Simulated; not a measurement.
**TaRu: a line through a two-coordinate scan**

How does the energy of TaRu (Pm-3m, No. 221; 2 atoms in the cell) vary with volume per atom, at c/a of the conventional cell = 1.072?

Program: an electronic-structure code. Level of theory: DFT PBEsol, scalar-relativistic, plane waves, PAW. These are calculated values, not measurements.

25 further runs of the same task are left out: 1 that didn't finish, 24 set aside as unsound or not needed.

### Step 1. The system as given

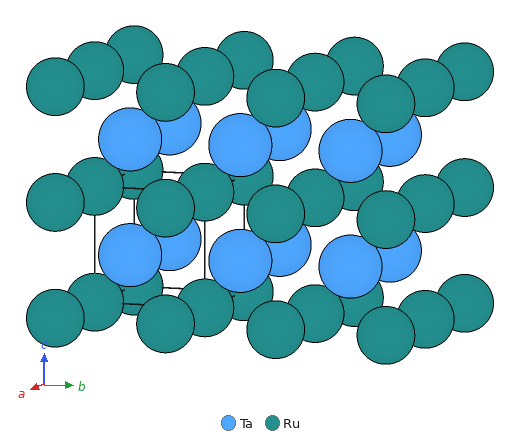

The starting structure, seen slightly off an axis (tantalum blue, ruthenium teal). 2×3×2 cells are drawn. Atoms on the faces are drawn again on the opposite ones.

As a file:

```
CELL_PARAMETERS angstrom
3.13981 0.00000 0.00000
0.00000 3.13981 0.00000
0.00000 0.00000 3.13981
ATOMIC_POSITIONS crystal
Ta 0.50000 0.50000 0.50000
Ru 0.00000 0.00000 0.00000
```

This cell was relaxed beforehand with the same method: volume 15.48 Å³/atom, gap on the mesh none (metal).

### Step 2. Plan of the line

The energy is mapped over volume and the cell's shape.

The axes are (1) volume per atom: 7 values from 13.00 to 17.95 Å³; (2) c/a of the conventional cell: 9 values from 0.870 to 1.518.

Nothing else is relaxed (symmetry fixes all fractional coordinates). Energies count from the relaxed crystal. Points are written as (first, second).

### Step 3. The run at (13.00 Å³, 1.072)

input.yaml

```yaml
crystal:
  lattice:
    - [2.8946286361, 0.0, 0.0]
    - [0.0, 2.8946286361, 0.0]
    - [0.0, 0.0, 3.1030418979]
  atoms:
    - { symbol: Ta, position: [0.5, 0.5, 0.5] }
    - { symbol: Ru, position: [0.0, 0.0, 0.0] }
basis:
  ecutwfc: 420
kpoints:
  mp_grid: { grid: [16, 16, 16] }
hamiltonian:
  xc: pbesol
  pseudopotentials: { kind: paw }
scf:
  occupations: { method: gaussian, width: 0.15 }
output:
  forces: true
  stress: true
  eigenvalues: true
```

Run with:

```
dft run input.yaml --threads 1 --pin off --max-ram 2048MiB --backend cpu --events-out ev --progress --plain --runs-dir out
```

Standard output, shortened:

```text
Warning: RAYON_NUM_THREADS=1 ignored (pool sized by the plan → 1); use --threads N
[...]
Pseudopotentials: kind: paw
Pseudopotential: Ta, paw, valence charge 13, recommended cutoff 420 eV (normal), Ta.paw
Pseudopotential: Ru, paw, valence charge 16, recommended cutoff 420 eV (normal), Ru.paw
Functional definition: PBEsol
[...]
Crystal: 2 atoms, lattice volume = 26.000 Å³
Basis set: ecut = 420 eV, 487 PW (Γ), exchange–correlation on 40×40×48 points (8 copies of the dense FFT grid, shifted against one another)
Bands: 19, of which v1, the nominal top of the filled ones, is band 15 counted from 1 (14 counted from 0)
Symmetry: 16 space group operations
Space group: P4/mmm (ITA 123), of the structure as read, at distance tolerance 3.0e-5 Å
k-points: 405 of 4096
[...]
SCF iter   1: F=—  HF=-15622.678840 eV  |F-HF|=—  |Δ(HF+E_count)|=         —  Δρ=1.47e-2  dr2=5.81e-2  ethr=1.77e-3  ⟨swp⟩=5.0  Hψ=33725  notcnv=0
[...]
SCF iter   6: F=-15622.663969 eV  HF=-15622.663969 eV  |F-HF|=1.00e-9  |Δ(HF+E_count)|=   1.16e-7  Δρ=5.09e-6  dr2=1.50e-9  ethr=3.45e-10  ⟨swp⟩=6.0  Hψ=34631  notcnv=0
[...]
SCF converged after 6 iterations
Free energy (F): -15622.663969 eV
[...]
E sigma→0 (E₀):  -15622.654929 eV
Entropy (-TS):   -0.018080 eV (-9.040 meV/atom)
Fermi energy:    26.749837 eV
[...]
--- Forces (eV/Å), atoms counted from 1 ---
  atom   1  Ta     0.00000000     0.00000000     0.00000000
  atom   2  Ru    -0.00000000     0.00000000     0.00000000
[...]
--- Stress (GPa, compression-positive) ---
       67.075025       0.000000       0.000000
        0.000000      67.075025       0.000000
        0.000000       0.000000      72.712134
  P = ⅓ Tr σ = 68.9541 GPa (689.541 kbar)
--- Band table (eV; the first three rows and the last of 405) ---
  k-point 0: bands = ["-46.6347", "-41.3219", "-16.7366", "-16.6452", "-16.6452", "-7.7976", "-7.6384", "-7.6384", "16.9455", "18.9419", "19.1402", "23.5641", "23.5641", "24.3457", "27.3799", "28.6293", "32.1492", "32.2797", "32.2797"]
[...]
```

Wall time 16 s (1 thread of Arm Neoverse N1, shared host); peak memory 0.43 GiB.

On the map this point reads 435 meV/atom.

### Step 4. The run at (13.83 Å³, 1.072)

input.yaml, as its differences from that of step 3:

```diff
@@ -2,5 +2,5 @@
   lattice:
-    - [2.8946286361, 0.0, 0.0]
-    - [0.0, 2.8946286361, 0.0]
-    - [0.0, 0.0, 3.1030418979]
+    - [2.9546809194, 0.0, 0.0]
+    - [0.0, 2.9546809194, 0.0]
+    - [0.0, 0.0, 3.1674179456]
   atoms:
```

Run with:

```
dft run input.yaml --threads 1 --pin off --max-ram 2048MiB --backend cpu --events-out ev --progress --plain --runs-dir out
```

Standard output, shortened:

```text
[...]
SCF converged after 6 iterations
Free energy (F): -15623.214160 eV
[...]
E sigma→0 (E₀):  -15623.204593 eV
Entropy (-TS):   -0.019134 eV (-9.567 meV/atom)
Fermi energy:    24.966232 eV
[...]
--- Forces (eV/Å), atoms counted from 1 ---
  atom   1  Ta     0.00000000    -0.00000000    -0.00000000
  atom   2  Ru    -0.00000000     0.00000000     0.00000000
[...]
--- Stress (GPa, compression-positive) ---
       37.154909      -0.000000       0.000000
       -0.000000      37.154909      -0.000000
        0.000000      -0.000000      43.238724
  P = ⅓ Tr σ = 39.1828 GPa (391.828 kbar)
--- Band table (eV; the first three rows and the last of 405) ---
  k-point 0: bands = ["-48.2926", "-43.2111", "-18.3561", "-18.2999", "-18.2999", "-9.6677", "-9.5333", "-9.5333", "15.4516", "17.7861", "17.9602", "22.0282", "22.0282", "22.7396", "25.5872", "26.7343", "29.9654", "30.0798", "30.0798"]
[...]
```

Wall time 17 s (1 thread of Arm Neoverse N1, shared host); peak memory 0.45 GiB.

Energy on the map's scale: 160 meV/atom.

### Step 5. Point (14.65 Å³, 1.072)

input.yaml, as its differences from that of step 4:

```diff
@@ -2,5 +2,5 @@
   lattice:
-    - [2.9546809194, 0.0, 0.0]
-    - [0.0, 2.9546809194, 0.0]
-    - [0.0, 0.0, 3.1674179456]
+    - [3.0123180645, 0.0, 0.0]
+    - [0.0, 3.0123180645, 0.0]
+    - [0.0, 0.0, 3.2292049652]
   atoms:
@@ -21 +21,5 @@
   eigenvalues: true
+  write_density: true
+  write_potential: true
+  elf: true
+  volumetric_format: npy
```

Run with:

```
dft run input.yaml --threads 1 --pin off --max-ram 2048MiB --backend cpu --events-out ev --progress --plain --runs-dir out
```

Standard output, shortened:

```text
Warning: RAYON_NUM_THREADS=1 ignored (pool sized by the plan → 1); use --threads N
[...]
Pseudopotentials: kind: paw
Pseudopotential: Ta, paw, valence charge 13, recommended cutoff 420 eV (normal), Ta.paw
Pseudopotential: Ru, paw, valence charge 16, recommended cutoff 420 eV (normal), Ru.paw
Functional definition: PBEsol
[...]
Crystal: 2 atoms, lattice volume = 29.302 Å³
Basis set: ecut = 420 eV, 563 PW (Γ), exchange–correlation on 48×48×48 points (8 copies of the dense FFT grid, shifted against one another)
Bands: 19, of which v1, the nominal top of the filled ones, is band 15 counted from 1 (14 counted from 0)
Symmetry: 16 space group operations
Space group: P4/mmm (ITA 123), of the structure as read, at distance tolerance 3.1e-5 Å
k-points: 405 of 4096
[...]
SCF iter   1: F=—  HF=-15623.506387 eV  |F-HF|=—  |Δ(HF+E_count)|=         —  Δρ=1.31e-2  dr2=6.35e-2  ethr=1.77e-3  ⟨swp⟩=5.0  Hψ=32437  notcnv=0
[...]
SCF iter   6: F=-15623.497161 eV  HF=-15623.497161 eV  |F-HF|=2.88e-9  |Δ(HF+E_count)|=   2.10e-7  Δρ=7.10e-6  dr2=4.75e-9  ethr=3.45e-10  ⟨swp⟩=9.5  Hψ=50790  notcnv=0
[...]
SCF converged after 6 iterations
Free energy (F): -15623.497161 eV
[...]
E sigma→0 (E₀):  -15623.486607 eV
Entropy (-TS):   -0.021108 eV (-10.554 meV/atom)
Fermi energy:    23.373159 eV
[...]
--- Forces (eV/Å), atoms counted from 1 ---
  atom   1  Ta     0.00000000    -0.00000000    -0.00000000
  atom   2  Ru    -0.00000000     0.00000000     0.00000000
[...]
--- Stress (GPa, compression-positive) ---
       14.765983      -0.000000       0.000000
       -0.000000      14.765983      -0.000000
        0.000000      -0.000000      20.975038
  P = ⅓ Tr σ = 16.8357 GPa (168.357 kbar)
--- Band table (eV; the first three rows and the last of 405) ---
  k-point 0: bands = ["-49.7763", "-44.9183", "-19.8087", "-19.7794", "-19.7794", "-11.3537", "-11.2393", "-11.2393", "14.1498", "16.7441", "16.8977", "20.6531", "20.6531", "21.3038", "23.9801", "25.0372", "28.0152", "28.1159", "28.1159"]
[...]
```

It took 27 s on 1 thread of Arm Neoverse N1, shared host; peak memory 0.44 GiB.

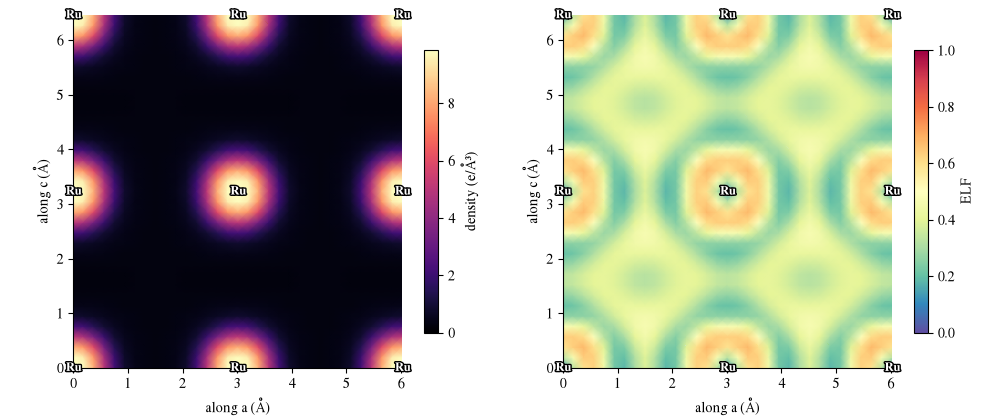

Density (left) and ELF (right) in a lattice plane of the grid's cell (edges 3.01 and 3.23 Å, at 0.000 of the third edge), which holds Ru. Only atoms in the plane are labelled. Both are smooth fields of the valence electrons: close to the nuclei they are not physical.

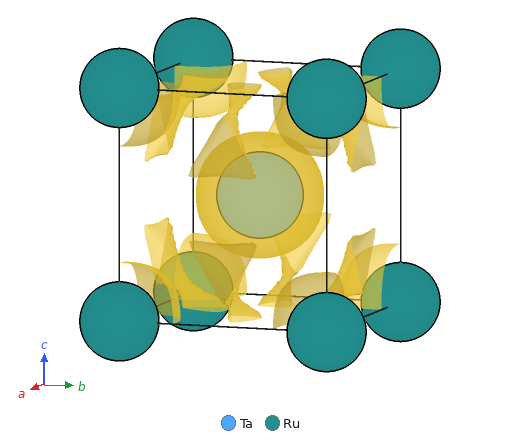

Surface of ELF = 0.41, drawn in one cell.

Outside the cores ELF peaks at 0.47 between the atoms, 1.7 Å from Ru.

On the map this point reads 19 meV/atom.

### Step 6. The run at (15.48 Å³, 1.072)

input.yaml, as its differences from that of step 5:

```diff
@@ -2,5 +2,5 @@
   lattice:
-    - [3.0123180645, 0.0, 0.0]
-    - [0.0, 3.0123180645, 0.0]
-    - [0.0, 0.0, 3.2292049652]
+    - [3.0678773765, 0.0, 0.0]
+    - [0.0, 3.0678773765, 0.0]
+    - [0.0, 0.0, 3.2887645476]
   atoms:
@@ -21,5 +21 @@
   eigenvalues: true
-  write_density: true
-  write_potential: true
-  elf: true
-  volumetric_format: npy
```

Run with:

```
dft run input.yaml --threads 1 --pin off --max-ram 2048MiB --backend cpu --events-out ev --progress --plain --runs-dir out
```

Standard output, shortened:

```text
[...]
SCF converged after 6 iterations
Free energy (F): -15623.579828 eV
[...]
E sigma→0 (E₀):  -15623.568127 eV
Entropy (-TS):   -0.023402 eV (-11.701 meV/atom)
Fermi energy:    21.938245 eV
[...]
--- Forces (eV/Å), atoms counted from 1 ---
  atom   1  Ta     0.00000000    -0.00000000    -0.00000000
  atom   2  Ru    -0.00000000     0.00000000     0.00000000
[...]
--- Stress (GPa, compression-positive) ---
       -2.016651      -0.000000       0.000000
       -0.000000      -2.016651      -0.000000
        0.000000      -0.000000       4.034073
  P = ⅓ Tr σ = 0.0003 GPa (0.003 kbar)
--- Band table (eV; the first three rows and the last of 405) ---
  k-point 0: bands = ["-51.1141", "-46.4719", "-21.1213", "-21.1124", "-21.1124", "-12.8853", "-12.7874", "-12.7874", "13.0030", "15.7972", "15.9336", "19.4118", "19.4118", "20.0097", "22.5279", "23.5054", "26.2587", "26.3480", "26.3480"]
[...]
```

It took 18 s on 1 thread of Arm Neoverse N1, shared host; peak memory 0.46 GiB.

That is −23 meV/atom from the zero.

### Step 7. Changed: dispersion d3bj

input.yaml, as its differences from that of step 6:

```diff
@@ -15,2 +15,3 @@
   pseudopotentials: { kind: paw }
+  dispersion: d3bj
 scf:
@@ -19,3 +20,3 @@
   forces: true
+  eigenvalues: true
   stress: true
-  eigenvalues: true
```

Run with:

```
dft run input.yaml --threads 1 --pin off --max-ram 2048MiB --backend cpu --events-out ev --progress --plain --runs-dir out
```

Standard output, shortened:

```text
Warning: RAYON_NUM_THREADS=1 ignored (pool sized by the plan → 1); use --threads N
[...]
Pseudopotentials: kind: paw
Pseudopotential: Ta, paw, valence charge 13, recommended cutoff 420 eV (normal), Ta.paw
Pseudopotential: Ru, paw, valence charge 16, recommended cutoff 420 eV (normal), Ru.paw
Functional definition: PBEsol
[...]
Crystal: 2 atoms, lattice volume = 30.953 Å³
Basis set: ecut = 420 eV, 611 PW (Γ), exchange–correlation on 48×48×48 points (8 copies of the dense FFT grid, shifted against one another)
Bands: 19, of which v1, the nominal top of the filled ones, is band 15 counted from 1 (14 counted from 0)
Symmetry: 16 space group operations
Space group: P4/mmm (ITA 123), of the structure as read, at distance tolerance 3.1e-5 Å
k-points: 405 of 4096
[...]
SCF iter   1: F=—  HF=-15624.936255 eV  |F-HF|=—  |Δ(HF+E_count)|=         —  Δρ=1.19e-2  dr2=5.99e-2  ethr=1.77e-3  ⟨swp⟩=5.0  Hψ=31983  notcnv=0
[...]
SCF iter   6: F=-15624.928981 eV  HF=-15624.928981 eV  |F-HF|=6.88e-10  |Δ(HF+E_count)|=   1.98e-8  Δρ=3.41e-6  dr2=1.37e-9  ethr=3.45e-10  ⟨swp⟩=4.4  Hψ=28617  notcnv=0
[...]
SCF converged after 6 iterations
Free energy (F): -15624.928981 eV
[...]
E sigma→0 (E₀):  -15624.917280 eV
Entropy (-TS):   -0.023402 eV (-11.701 meV/atom)
Fermi energy:    21.938245 eV
[...]
--- Forces (eV/Å), atoms counted from 1 ---
  atom   1  Ta     0.00000000    -0.00000000    -0.00000000
  atom   2  Ru    -0.00000000     0.00000000     0.00000000
[...]
--- Stress (GPa, compression-positive) ---
       -9.042383      -0.000000       0.000000
       -0.000000      -9.042383      -0.000000
        0.000000      -0.000000      -3.018503
  P = ⅓ Tr σ = -7.0344 GPa (-70.344 kbar)
--- Band table (eV; the first three rows and the last of 405) ---
  k-point 0: bands = ["-51.1141", "-46.4719", "-21.1213", "-21.1124", "-21.1124", "-12.8853", "-12.7874", "-12.7874", "13.0030", "15.7972", "15.9336", "19.4118", "19.4118", "20.0097", "22.5279", "23.5054", "26.2587", "26.3480", "26.3480"]
[...]
```

Wall time 19 s (1 thread of Arm Neoverse N1, shared host); peak memory 0.46 GiB.

```csv
run,ending,energy change,pressure (GPa),gap (eV),force (eV/Å),cycles,time
step 6,converged,0,0.0,0.00,0.00,6,18 s
variant,converged,-674.6 meV/atom (offset of the dispersion model),-7.0,0.00,0.00,6,19 s
```

Changing the dispersion term moves the energy by -674.6 meV/atom, and the pressure goes from 0.0 to -7.0 GPa. The dispersion term adds attraction between atoms and pulls the pressure down.

### Step 8. Point (16.30 Å³, 1.072)

input.yaml, as its differences from that of step 6:

```diff
@@ -2,5 +2,5 @@
   lattice:
-    - [3.0678773765, 0.0, 0.0]
-    - [0.0, 3.0678773765, 0.0]
-    - [0.0, 0.0, 3.2887645476]
+    - [3.1214666532, 0.0, 0.0]
+    - [0.0, 3.1214666532, 0.0]
+    - [0.0, 0.0, 3.3462122523]
   atoms:
```

Run with:

```
dft run input.yaml --threads 1 --pin off --max-ram 2048MiB --backend cpu --events-out ev --progress --plain --runs-dir out
```

Standard output, shortened:

```text
[...]
SCF converged after 6 iterations
Free energy (F): -15623.511452 eV
[...]
E sigma→0 (E₀):  -15623.498666 eV
Entropy (-TS):   -0.025573 eV (-12.786 meV/atom)
Fermi energy:    20.640980 eV
[...]
--- Forces (eV/Å), atoms counted from 1 ---
  atom   1  Ta     0.00000000     0.00000000     0.00000000
  atom   2  Ru     0.00000000     0.00000000     0.00000000
[...]
--- Stress (GPa, compression-positive) ---
      -14.597054       0.000000       0.000000
        0.000000     -14.597054       0.000000
        0.000000       0.000000      -8.835423
  P = ⅓ Tr σ = -12.6765 GPa (-126.765 kbar)
--- Band table (eV; the first three rows and the last of 405) ---
  k-point 0: bands = ["-52.3243", "-47.8885", "-22.3178", "-22.3178", "-22.3114", "-14.2806", "-14.1962", "-14.1962", "11.9864", "14.9338", "15.0554", "18.2869", "18.2869", "18.8387", "21.2110", "22.1177", "24.6709", "24.7506", "24.7506"]
[...]
```

Run time: 19 s. Hardware: 1 thread of Arm Neoverse N1, shared host; peak memory 0.47 GiB.

Energy on the map's scale: 11 meV/atom.

### Step 9. Point (17.13 Å³, 1.072)

input.yaml, as its differences from that of step 8:

```diff
@@ -2,5 +2,5 @@
   lattice:
-    - [3.1214666532, 0.0, 0.0]
-    - [0.0, 3.1214666532, 0.0]
-    - [0.0, 0.0, 3.3462122523]
+    - [3.1733206282, 0.0, 0.0]
+    - [0.0, 3.1733206282, 0.0]
+    - [0.0, 0.0, 3.4017997134]
   atoms:
```

Run with:

```
dft run input.yaml --threads 1 --pin off --max-ram 2048MiB --backend cpu --events-out ev --progress --plain --runs-dir out
```

Standard output, shortened:

```text
Warning: RAYON_NUM_THREADS=1 ignored (pool sized by the plan → 1); use --threads N
[...]
Pseudopotentials: kind: paw
Pseudopotential: Ta, paw, valence charge 13, recommended cutoff 420 eV (normal), Ta.paw
Pseudopotential: Ru, paw, valence charge 16, recommended cutoff 420 eV (normal), Ru.paw
Functional definition: PBEsol
[...]
Crystal: 2 atoms, lattice volume = 34.256 Å³
Basis set: ecut = 420 eV, 675 PW (Γ), exchange–correlation on 48×48×48 points (8 copies of the dense FFT grid, shifted against one another)
Bands: 19, of which v1, the nominal top of the filled ones, is band 15 counted from 1 (14 counted from 0)
Symmetry: 16 space group operations
Space group: P4/mmm (ITA 123), of the structure as read, at distance tolerance 3.2e-5 Å
k-points: 405 of 4096
[...]
SCF iter   1: F=—  HF=-15623.332787 eV  |F-HF|=—  |Δ(HF+E_count)|=         —  Δρ=9.28e-3  dr2=3.77e-2  ethr=1.77e-3  ⟨swp⟩=5.0  Hψ=31198  notcnv=0
[...]
SCF converged after 6 iterations
Free energy (F): -15623.329202 eV
[...]
E sigma→0 (E₀):  -15623.315386 eV
Entropy (-TS):   -0.027632 eV (-13.816 meV/atom)
Fermi energy:    19.461436 eV
[...]
--- Forces (eV/Å), atoms counted from 1 ---
  atom   1  Ta     0.00000000    -0.00000000    -0.00000000
  atom   2  Ru    -0.00000000     0.00000000     0.00000000
[...]
--- Stress (GPa, compression-positive) ---
      -24.025875      -0.000000       0.000000
       -0.000000     -24.025875      -0.000000
        0.000000      -0.000000     -18.596768
  P = ⅓ Tr σ = -22.2162 GPa (-222.162 kbar)
--- Band table (eV; the first three rows and the last of 405) ---
  k-point 0: bands = ["-53.4248", "-49.1852", "-23.4139", "-23.4139", "-23.3961", "-15.5574", "-15.4842", "-15.4842", "11.0778", "14.1420", "14.2509", "17.2615", "17.2615", "17.7727", "20.0101", "20.8536", "23.2274", "23.2990", "23.2990"]
[...]
```

It took 25 s on 1 thread of Arm Neoverse N1, shared host; peak memory 0.48 GiB.

Energy on the map's scale: 103 meV/atom.

### Step 10. Grid point (17.95 Å³, 1.072)

input.yaml, as its differences from that of step 9:

```diff
@@ -2,5 +2,5 @@
   lattice:
-    - [3.1733206282, 0.0, 0.0]
-    - [0.0, 3.1733206282, 0.0]
-    - [0.0, 0.0, 3.4017997134]
+    - [3.223473323, 0.0, 0.0]
+    - [0.0, 3.223473323, 0.0]
+    - [0.0, 0.0, 3.4555634022]
   atoms:
```

Run with:

```
dft run input.yaml --threads 1 --pin off --max-ram 2048MiB --backend cpu --events-out ev --progress --plain --runs-dir out
```

Standard output, shortened:

```text
Warning: RAYON_NUM_THREADS=1 ignored (pool sized by the plan → 1); use --threads N
[...]
Pseudopotentials: kind: paw
Pseudopotential: Ta, paw, valence charge 13, recommended cutoff 420 eV (normal), Ta.paw
Pseudopotential: Ru, paw, valence charge 16, recommended cutoff 420 eV (normal), Ru.paw
Functional definition: PBEsol
[...]
Crystal: 2 atoms, lattice volume = 35.906 Å³
Basis set: ecut = 420 eV, 707 PW (Γ), exchange–correlation on 48×48×48 points (8 copies of the dense FFT grid, shifted against one another)
Bands: 19, of which v1, the nominal top of the filled ones, is band 15 counted from 1 (14 counted from 0)
Symmetry: 16 space group operations
Space group: P4/mmm (ITA 123), of the structure as read, at distance tolerance 3.3e-5 Å
k-points: 405 of 4096
[...]
SCF iter   1: F=—  HF=-15623.064441 eV  |F-HF|=—  |Δ(HF+E_count)|=         —  Δρ=8.40e-3  dr2=2.68e-2  ethr=1.77e-3  ⟨swp⟩=4.9  Hψ=31180  notcnv=0
[...]
SCF converged after 6 iterations
Free energy (F): -15623.061947 eV
[...]
E sigma→0 (E₀):  -15623.047117 eV
Entropy (-TS):   -0.029659 eV (-14.829 meV/atom)
Fermi energy:    18.386389 eV
[...]
--- Forces (eV/Å), atoms counted from 1 ---
  atom   1  Ta     0.00000000    -0.00000000    -0.00000000
  atom   2  Ru    -0.00000000     0.00000000     0.00000000
[...]
--- Stress (GPa, compression-positive) ---
      -31.024206      -0.000000       0.000000
       -0.000000     -31.024206      -0.000000
        0.000000      -0.000000     -25.953000
  P = ⅓ Tr σ = -29.3338 GPa (-293.338 kbar)
--- Band table (eV; the first three rows and the last of 405) ---
  k-point 0: bands = ["-54.4275", "-50.3728", "-24.4126", "-24.4126", "-24.3865", "-16.7269", "-16.6629", "-16.6629", "10.2624", "13.4145", "13.5125", "16.3247", "16.3247", "16.8002", "18.9131", "19.6998", "21.9125", "21.9772", "21.9772"]
[...]
```

Wall time 27 s (1 thread of Arm Neoverse N1, shared host); peak memory 0.48 GiB.

On the map this point reads 236 meV/atom.

### Step 11. What came out

```
volume per atom (Å³)  step  energy (meV/atom)  slope (meV/atom per Å³)  pressure (GPa)
               13.00     3                435                     −430              69
               13.83     4                160                     −245              39
               14.65     5                 19                     −105              17
               15.48     6                −23                        0               0
               16.30     8                 11                       79             −13
               17.13     9                103                      139             −22
               17.95    10                236                      183             −29
```

Energies count from the relaxed crystal. Slopes come from the forces (and the stress, where the cell changes), not from differences of energies.

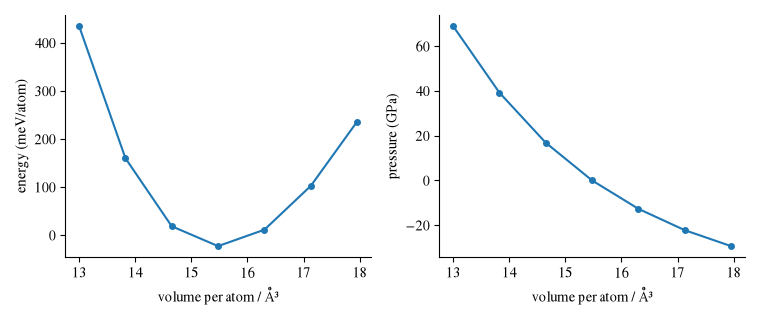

Energy and pressure along the line.

```csv
run,outcome
"step 7, run with dispersion d3bj (against step 6)",-674.6 meV/atom; the pressure goes from 0.0 to -7.0 GPa
```

The lowest point of the line is at 15.48 Å³, −23 meV/atom from the zero. A fit to energies and slopes at the lowest point and its two neighbours puts the minimum at 15.476 Å³, with a curvature of about 110 meV/atom per (Å³)². V·d²E/dV² there is about 270 GPa, a bulk modulus under this line's constraint. The well is lopsided: two grid steps out, the energy rises by 183 meV/atom towards smaller values and 125 meV/atom towards larger ones. The highest point computed, at 13.00 Å³, lies 458 meV/atom above the lowest. This is one cut through a surface in two coordinates; the map's lowest point lies off it. The runs treat Ta without spin-orbit coupling.
